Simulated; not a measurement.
Run report: CrAgO$_{2}$, single-point calculation

- system: CrAgO$_{2}$ (4 atoms in the cell)
- method: DFT, r2SCAN, plane waves, PAW, spin-polarised

The structure derives from an entry of the Crystallography Open Database. Figures and captions count atoms from 1; the log counts them from 0 in places.

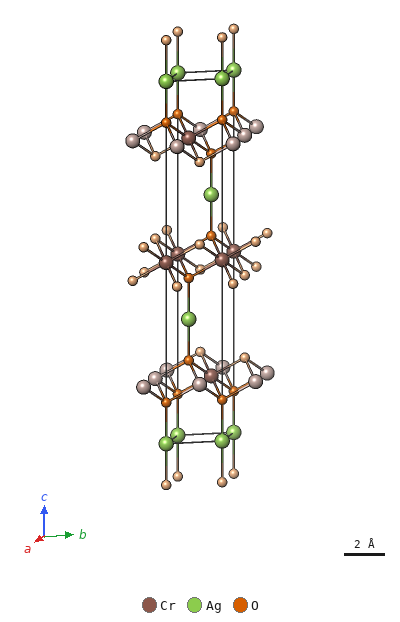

**Figure 1.** The structure as given in the input (ball-and-stick view of the cell 3 times as large as that of the calculation, set on its symmetry axes, seen slightly off an axis; neighbours outside the cell are drawn fainter). An atom can appear more than once, as a periodic image. Near neighbours in the periodic cell (some may lie outside the picture): Cr has 6 O at 2.00 Å; Ag has 2 O at 2.13 Å; O has 1 Ag at 2.13 Å and 3 Cr at 2.00 Å.

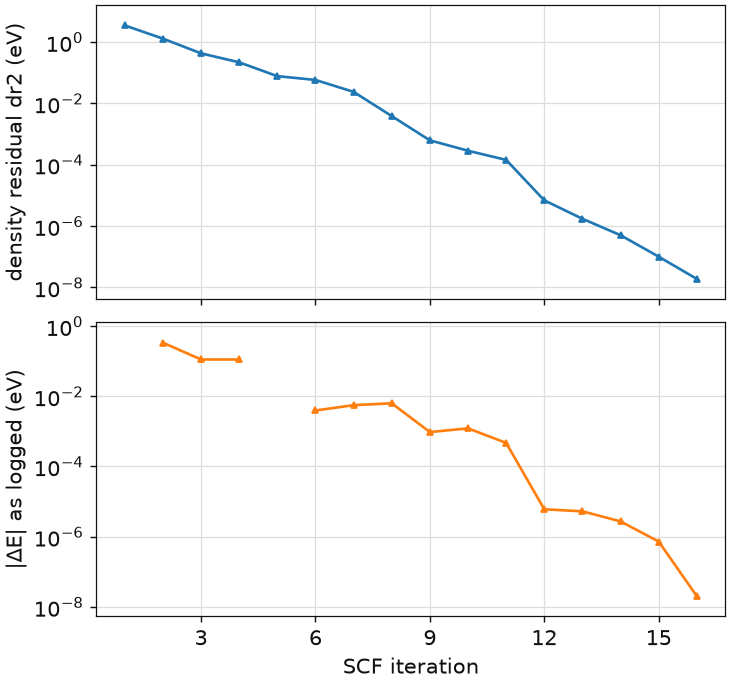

**Figure 2.** Convergence of the self-consistent field: density residual dr2 and size of the energy change against the SCF iteration. The residual falls at every step.

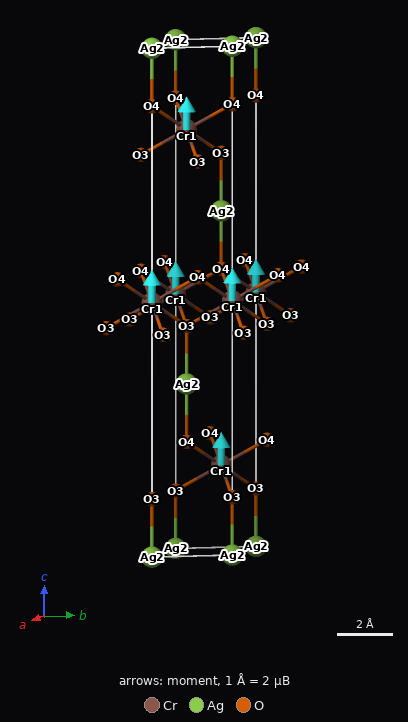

**Figure 3.** Magnetic moments of the sites as teal arrows (ball-and-stick view of the cell 3 times as large as that of the calculation, set on its symmetry axes, seen slightly off an axis; bonded neighbours outside the cell are drawn too; atoms are numbered from 1 in the order of the input); small moments hardly show. The run is collinear, so the axis drawn is arbitrary. Site moments: Cr1 (2.46 μB). They are counted near the atoms and needn't add up to the moment of the cell.

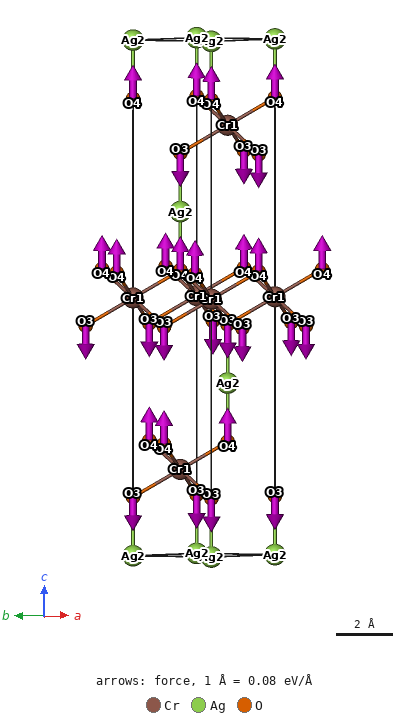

**Figure 4.** Forces on the atoms as pink arrows (ball-and-stick view of the cell 3 times as large as that of the calculation, set on its symmetry axes, seen at an oblique angle; bonded neighbours outside the cell are drawn too; atoms are numbered from 1 in the order of the input). The largest act on O3, O4 (0.10 eV/Å). The geometry is not a stationary point of this energy.

The input and output of the run follow.

The input:
```yaml
crystal:
  lattice:
    - [1.5084107916, 0.8708813766, 6.2350991269]
    - [-1.5084107916, 0.8708813766, 6.2350991269]
    - [0.0, -1.7417627531, 6.2350991269]
  atoms:
    - { symbol: Cr, position: [0.5, 0.5, 0.5], spin: 2.64 }
    - { symbol: Ag, position: [0.0, 0.0, 0.0] }
    - { symbol: O, position: [0.1137968397, 0.1137968397, 0.1137968397] }
    - { symbol: O, position: [0.8862031603, 0.8862031603, 0.8862031603] }
kpoints:
  mp_grid: { grid: [12, 12, 12] }
hamiltonian:
  xc: r2scan
scf:
  occupations: { method: gaussian, width: 0.02 }
output:
  forces: true
  eigenvalues: true
  stress: true
magnetization:
  spin_polarized: true
```

Command:
```bash
dft run input.yaml --threads 1 --pin off --max-ram 2560MiB --backend cpu --events-out ev --progress --plain --runs-dir out
```

Log:
```
basis.fft_grid_basis auto: the FFT boxes are laid along the combinations [[1, 0, -1], [0, 1, -1], [0, 0, 1]] of the cell's own vectors, 3.017, 3.017 and 6.474 Å long. The dense box has 24×24×48 points. Along the cell's own vectors, as sized, it would have 48×48×48, 4.00 times as many. Of the 12 symmetry operations that the crystal satisfies within crystal.symmetry.tolerance (time reversal apart; of a slab, those that keep its plane) the dense box along the cell's own vectors carries 12, and the one as laid loses 8 of those. basis.fft_grid_basis: typed keeps the cell's own vectors: state it where this run's energies or levels are differenced outside the engine with another run's, or held beside a run that keeps those vectors.
Engine: dft, aarch64-unknown-linux-gnu
Pseudopotentials: kind: paw
Pseudopotential: Cr, paw, valence charge 14, recommended cutoff 500 eV (meta_gga), Cr.paw
Pseudopotential: Ag, paw, valence charge 19, recommended cutoff 500 eV (meta_gga), Ag.paw
Pseudopotential: O, paw, valence charge 6, recommended cutoff 500 eV (meta_gga), O.paw
Functional definition: r2SCAN
  parameter k0 = 0.174
  parameter k1 = 0.065
  parameter a1 = 4.9479
  exchange = r2scan_x(k0 = k0, k1 = k1, a1 = a1)
  correlation = r2scan_c
Crystal: 4 atoms, lattice volume = 49.144 Å³
Basis set: ecut = 500 eV, 1265 PW (Γ), FFT grids on a1−a3, a2−a3, a3, exchange–correlation on 96×96×192 points (64 copies of the dense FFT grid, shifted against one another)
Bands: 29, of which v1, the nominal top of the filled ones, is band 23 counted from 1 (22 counted from 0)
Symmetry: 12 space group operations
Space group: R-3m (ITA 166), of the structure as read, at distance tolerance 3.7e-5 Å
Magnetic group: BNS 166.97 (UNI 1327), of the structure as read, at distance tolerance 3.7e-5 Å
k-points: 189 of 1728
Non-local potential: Cr, projectors of the file, l = 0: 3, l = 1: 2, l = 2: 3, l = 3: 1
Non-local potential: Ag, projectors of the file, l = 0: 3, l = 1: 2, l = 2: 2, l = 3: 1
Non-local potential: O, projectors of the file, l = 0: 2, l = 1: 2, l = 2: 1
PAW form: soft (Blöchl's): semilocal exchange-correlation on the pseudo side does not see the compensation charge
PAW frozen core: Cr, regenerated for the run's functional (the file was generated under x = pbe(κ = 0.804, μ = 0.2195149727645171), c = pbe(β = 0.06672455060314922))
PAW frozen core: Ag, regenerated for the run's functional (the file was generated under x = pbe(κ = 0.804, μ = 0.2195149727645171), c = pbe(β = 0.06672455060314922))
PAW frozen core: O, regenerated for the run's functional (the file was generated under x = pbe(κ = 0.804, μ = 0.2195149727645171), c = pbe(β = 0.06672455060314922))
PAW one-centre angular grid: Cr, 590 points (default); XC on 160 Gauss nodes
PAW one-centre angular grid: Ag, 590 points (default); XC on 160 Gauss nodes
PAW one-centre angular grid: O, 302 points (default); XC on 160 Gauss nodes
Initial density: superposition of atomic densities (chi_scale 0.1, normalization cell, long waves kept (reshape's long-wave potential 0.60 eV rms))
Starting moments: Σ|m| = 2.64 μB on 1 of 4 sites
Initial wavefunctions: pseudopotential atomic-orbital guess
Functional: x = r2scan, c = r2scan; τ floored in thin density (d = 2e-4 eV/Å³)
SCF iter   1: F=—  HF=-12124.722659 eV  |F-HF|=—  |Δ(HF+E_count)|=         —  Δρ=5.03e-2 (↑4.05e-2 ↓5.03e-2)  dr2=3.48e0  dr2_τ=4.53e-2  dr2_m=3.68e-1  M=2.789 μB ∫|m|=2.892 μB  β_m=1.00  ethr=3.10e-3  ⟨swp⟩=5.1  Hψ=38559  notcnv=0
Mixer restart at iter 1: flushing history
preconditioner: auto → Kerker (q_TF=auto, 2.689 Å⁻¹)  [metal: Δε(μ)=0.006 eV  Ē_g=11.296 eV  σ=0.020 eV  W_gap=0.16  n_scr=16 (ndim 8)  ℏωp=28.5 eV  f_vac=0.000  D(μ)=3.06/eV (n_scr^D=30)]
spin=Collinear: Kerker preconditioning applied to the charge; magnetization (m = ρ↑ − ρ↓) channel mixes plain (no charge-response kernel on spin).
SCF iter   2: F=—  HF=-12125.059950 eV  |F-HF|=—  |Δ(HF+E_count)|=   3.37e-1  Δρ=2.63e-2 (↑2.32e-2 ↓2.63e-2)  dr2=1.29e0  dr2_τ=1.15e-2  dr2_m=4.74e-2  M=2.982 μB ∫|m|=3.015 μB  β_m=1.00  ethr=3.10e-3  ⟨swp⟩=2.0  Hψ=24132  notcnv=0  defer=438  κ⁻¹=1.0e0(r=1)
SCF iter   3: F=—  HF=-12125.171579 eV  |F-HF|=—  |Δ(HF+E_count)|=   1.12e-1  Δρ=1.37e-2 (↑1.24e-2 ↓1.37e-2)  dr2=4.27e-1  dr2_τ=4.95e-3  dr2_m=1.14e-2  M=3.000 μB ∫|m|=3.034 μB  β_m=1.00  ethr=2.87e-3  ⟨swp⟩=2.0  Hψ=14998  notcnv=0  defer=440  κ⁻¹=5.2e-2(r=2)
SCF iter   4: F=—  HF=-12125.283354 eV  |F-HF|=—  |Δ(HF+E_count)|=   1.12e-1  Δρ=8.33e-3 (↑7.37e-3 ↓8.33e-3)  dr2=2.18e-1  dr2_τ=1.99e-3  dr2_m=1.32e-3  M=3.000 μB ∫|m|=3.036 μB  β_m=1.00  ethr=9.49e-4  ⟨swp⟩=2.0  Hψ=15959  notcnv=0  defer=456  κ⁻¹=2.9e-2(r=3)
SCF iter   5: F=—  HF=-12125.269108 eV  |F-HF|=—  |Δ(HF+E_count)|=         —  Δρ=4.96e-3 (↑4.24e-3 ↓4.96e-3)  dr2=7.70e-2  dr2_τ=5.80e-4  dr2_m=6.89e-4  M=3.000 μB ∫|m|=3.048 μB  β_m=1.00  ethr=4.84e-4  ⟨swp⟩=2.3  Hψ=16029  notcnv=0  defer=456
Mixer restart at iter 5: flushing history
SCF iter   6: F=—  HF=-12125.273044 eV  |F-HF|=—  |Δ(HF+E_count)|=   3.94e-3  Δρ=3.30e-3 (↑3.27e-3 ↓3.30e-3)  dr2=5.80e-2  dr2_τ=2.87e-4  dr2_m=2.07e-5  M=3.000 μB ∫|m|=3.052 μB  β_m=1.00  ethr=1.71e-4  ⟨swp⟩=2.0  Hψ=15507  notcnv=0  defer=461  κ⁻¹=1.0e0(r=1)
SCF iter   7: F=—  HF=-12125.278638 eV  |F-HF|=—  |Δ(HF+E_count)|=   5.59e-3  Δρ=1.60e-3 (↑1.60e-3 ↓1.55e-3)  dr2=2.37e-2  dr2_τ=3.07e-5  dr2_m=1.95e-5  M=3.000 μB ∫|m|=3.063 μB  β_m=1.00  ethr=1.29e-4  ⟨swp⟩=2.6  Hψ=16814  notcnv=0  defer=461  κ⁻¹=3.7e-2(r=2)
SCF iter   8: F=—  HF=-12125.272321 eV  |F-HF|=—  |Δ(HF+E_count)|=   6.32e-3  Δρ=1.15e-3 (↑1.15e-3 ↓1.11e-3)  dr2=3.84e-3  dr2_τ=3.69e-5  dr2_m=9.07e-6  M=3.000 μB ∫|m|=3.069 μB  β_m=1.00  ethr=5.27e-5  ⟨swp⟩=2.1  Hψ=14567  notcnv=0  defer=462  κ⁻¹=1.0e-2(r=3)
SCF iter   9: F=—  HF=-12125.271364 eV  |F-HF|=—  |Δ(HF+E_count)|=   9.57e-4  Δρ=8.37e-4 (↑8.37e-4 ↓7.71e-4)  dr2=6.22e-4  dr2_τ=1.74e-5  dr2_m=1.98e-6  M=3.000 μB ∫|m|=3.068 μB  β_m=1.00  ethr=8.53e-6  ⟨swp⟩=2.2  Hψ=16873  notcnv=0  defer=465  κ⁻¹=2.0e-3(r=4)
SCF iter  10: F=—  HF=-12125.272584 eV  |F-HF|=—  |Δ(HF+E_count)|=   1.22e-3  Δρ=5.11e-4 (↑5.11e-4 ↓4.76e-4)  dr2=2.85e-4  dr2_τ=5.32e-6  dr2_m=9.25e-7  M=3.000 μB ∫|m|=3.066 μB  β_m=1.00  ethr=1.38e-6  ⟨swp⟩=2.0  Hψ=22109  notcnv=0  defer=465  κ⁻¹=9.0e-4(r=5)
SCF iter  11: F=—  HF=-12125.273053 eV  |F-HF|=—  |Δ(HF+E_count)|=   4.69e-4  Δρ=2.87e-4 (↑2.87e-4 ↓2.75e-4)  dr2=1.43e-4  dr2_τ=1.12e-6  dr2_m=1.45e-7  M=3.000 μB ∫|m|=3.064 μB  β_m=1.00  ethr=6.32e-7  ⟨swp⟩=2.0  Hψ=19446  notcnv=0  defer=467  κ⁻¹=2.3e-4(r=6)
SCF iter  12: F=—  HF=-12125.273047 eV  |F-HF|=—  |Δ(HF+E_count)|=   6.03e-6  Δρ=1.05e-4 (↑1.05e-4 ↓8.64e-5)  dr2=6.87e-6  dr2_τ=5.00e-7  dr2_m=8.96e-7  M=3.000 μB ∫|m|=3.063 μB  β_m=1.00  ethr=3.18e-7  ⟨swp⟩=2.0  Hψ=17400  notcnv=0  defer=467  κ⁻¹=8.0e-5(r=7)
SCF iter  13: F=—  HF=-12125.273053 eV  |F-HF|=—  |Δ(HF+E_count)|=   5.28e-6  Δρ=4.54e-5 (↑4.40e-5 ↓4.54e-5)  dr2=1.72e-6  dr2_τ=7.71e-8  dr2_m=1.17e-8  M=3.000 μB ∫|m|=3.064 μB  β_m=1.00  ethr=1.53e-8  ⟨swp⟩=2.0  Hψ=17846  notcnv=0  defer=467  κ⁻¹=2.3e-5(r=8)
SCF iter  14: F=—  HF=-12125.273055 eV  |F-HF|=—  |Δ(HF+E_count)|=   2.72e-6  Δρ=2.45e-5 (↑2.45e-5 ↓2.41e-5)  dr2=5.01e-7  dr2_τ=2.10e-8  dr2_m=1.20e-8  M=3.000 μB ∫|m|=3.064 μB  β_m=1.00  ethr=3.81e-9  ⟨swp⟩=2.5  Hψ=19314  notcnv=0  defer=467  κ⁻¹=6.6e-6(r=8)
SCF iter  15: F=—  HF=-12125.273056 eV  |F-HF|=—  |Δ(HF+E_count)|=   7.25e-7  Δρ=8.80e-6 (↑8.80e-6 ↓7.99e-6)  dr2=1.00e-7  dr2_τ=2.09e-9  dr2_m=3.35e-9  M=3.000 μB ∫|m|=3.064 μB  β_m=1.00  ethr=1.11e-9  ⟨swp⟩=2.0  Hψ=18981  notcnv=0  defer=467  κ⁻¹=1.4e-6(r=8)
SCF iter  16: F=-12125.273056 eV  HF=-12125.273056 eV  |F-HF|=8.25e-8  |Δ(HF+E_count)|=   2.01e-8  Δρ=4.49e-6 (↑4.48e-6 ↓4.49e-6)  dr2=1.88e-8  dr2_τ=8.44e-10  dr2_m=3.76e-10  M=3.000 μB ∫|m|=3.064 μB  ethr=2.22e-10  ⟨swp⟩=8.3  Hψ=36584  notcnv=0
SCF 1 converged in 16 iterations: F = -12125.273056 eV  dr2 = 1.88e-8
  greatest PAW one-centre occupation: 1.001 electrons in one spin orbital (limit 2), on the Ag atom at site 1 (counted from 0), in its partial waves of l = 1
this state was not tested for a lower state beside it, because the mixer in use, unlike msr1, does not test its closes by its own steps (another_mixer; see scf.mixing.algorithm and scf.lower_state_search)
SCF converged after 16 iterations
Magnetization: 3.0000 μB (24.0000 up, 21.0000 down)
Absolute magnetization: 3.0653 μB (∫|ρ↑−ρ↓|, with the PAW one-centre terms)
Spin contamination: 0.0170 ħ² per cell (⟨S²⟩ above its minimum at these occupations)
Per-site moments (μB) at R_I (Å): [(2.457144838396207, 0.8262109696813107), (0.008842925658202643, 0.8780490376235933), (0.005969839095533221, 0.8262109696813107), (0.005969839095532902, 0.8262109696813107)]
Free energy (F): -12125.273056 eV
Harris-Foulkes:  -12125.273056 eV  (|F-HF|=8.25e-8)
Internal energy: -12125.273056 eV  (E = F + TS)
E sigma→0 (E₀):  -12125.273056 eV
Fermi energy:    12.349173 eV
--- Per-component energies (eV) ---
  E_band       = -577.286229
  E_kinetic    = 1218.883397
  E_local      = -4714.478687  (includes V_loc(G=0)·N_el)
  E_nonlocal   = 259.179273
  E_hartree    = 2016.919143
  E_xc         = -460.446570
  E_vxc        = -670.119626  (∫ρ·V_xc dr)
  E_paw        = -5446.828378  (= ΣΔE_a)
  E_vpaw       = -749.116679  (= ΣTr[D̂ρ^β])
  E_aug_tail   = 0.002288  (compensation charges beyond the density's cutoff)
  E_vtau       = 44.521353  (kinetic-family band-sum trace: ∫τ·v_τ [+ j·A + Jᵃ·Aᵃ] dr)
  E_ewald      = -4997.658002
  E_core_change = -0.845520  (= ΣΔE_core)
  E_smearing   = -0.000000  (= −TS)
  E_closure    = 0.000000  (closes the sum)
  Σ components = -12125.273056   (vs F -12125.273056, Δ=0.00e0)
--- Forces (eV/Å), atoms counted from 1 ---
  atom   1  Cr     0.00000000    -0.00000000    -0.00000000
  atom   2  Ag    -0.00000000     0.00000000     0.00000000
  atom   3  O      0.00000000    -0.00000000    -0.09934069
  atom   4  O      0.00000000     0.00000000     0.09934069
  max |Σ_I F_I| component: 4.27e-31 eV/Å
--- Stress (GPa, compression-positive) ---
       -3.447013       0.000000       0.000000
        0.000000      -3.447013      -0.000000
        0.000000      -0.000000      -4.774449
  P = ⅓ Tr σ = -3.8895 GPa (-38.895 kbar)
--- Band table (eV; the first three rows and the last of 378) ---
  k-point 0 ↑: bands = ["-82.1056", "-63.6748", "-44.7344", "-44.6963", "-44.6963", "-33.8865", "-33.7976", "-33.7976", "-8.6612", "-7.1810", "4.3102", "6.4742", "6.4742", "6.4763", "7.6360", "7.6360", "8.4569", "8.6312", "8.6312", "9.5833", "9.5833", "10.5960", "10.5960", "10.9059", "13.5178", "15.6068", "15.6068", "18.1601", "20.6275"]
  k-point 1 ↑: bands = ["-82.1052", "-63.6737", "-44.7339", "-44.7014", "-44.6976", "-33.8847", "-33.8082", "-33.7999", "-8.5958", "-7.1914", "4.3949", "6.2915", "6.5244", "6.6041", "7.5944", "7.7145", "8.5047", "8.6211", "8.7021", "9.1723", "9.3550", "10.7445", "10.7921", "10.9374", "13.6234", "15.3829", "15.5738", "18.4819", "20.8485"]
  k-point 2 ↑: bands = ["-82.1040", "-63.6708", "-44.7324", "-44.7154", "-44.7012", "-33.8795", "-33.8372", "-33.8063", "-8.4128", "-7.2209", "4.6276", "5.9479", "6.6609", "6.8876", "7.5274", "7.9341", "8.1492", "8.5463", "8.5676", "9.0100", "9.0585", "10.8960", "11.0442", "11.0862", "13.8101", "15.0086", "15.5004", "19.2133", "21.4516"]
  k-point 188 ↓: bands = ["-82.0978", "-60.0090", "-44.7250", "-44.6905", "-44.6905", "-30.1204", "-30.1204", "-30.0772", "-8.5136", "-7.2654", "5.9307", "6.3827", "6.8478", "7.1511", "7.1511", "7.6533", "7.6533", "8.0634", "8.0634", "10.1278", "10.1278", "14.4773", "14.9260", "14.9260", "15.7713", "16.9767", "16.9767", "17.3579", "21.7274"]
```

Key numbers:

```csv
quantity,value
outcome,converged
space group (tolerance 0.01 Å),R-3m (166)
electrons treated,45
free energy,−12125.2731 eV
Fermi energy,12.349 eV
gap on the k-point mesh,1.16 eV
net moment of the cell,3.00 μB
integrated absolute moment,3.07 μB
pressure,−3.89 GPa
largest force (length of the vector),0.099 eV/Å
hardware,"1 thread of Arm Neoverse V2, 24 GiB of memory available, shared host"
wall time,77 s
peak memory,0.84 GiB
```

Remarks:

Settings chosen away from the usual ones: hamiltonian.xc set to r2scan (from pbe); basis.ecutwfc removed. The program warns: the state was not tested for a lower one. Semilocal DFT without U tends to delocalise the d electrons of such compounds and to underestimate the gap.
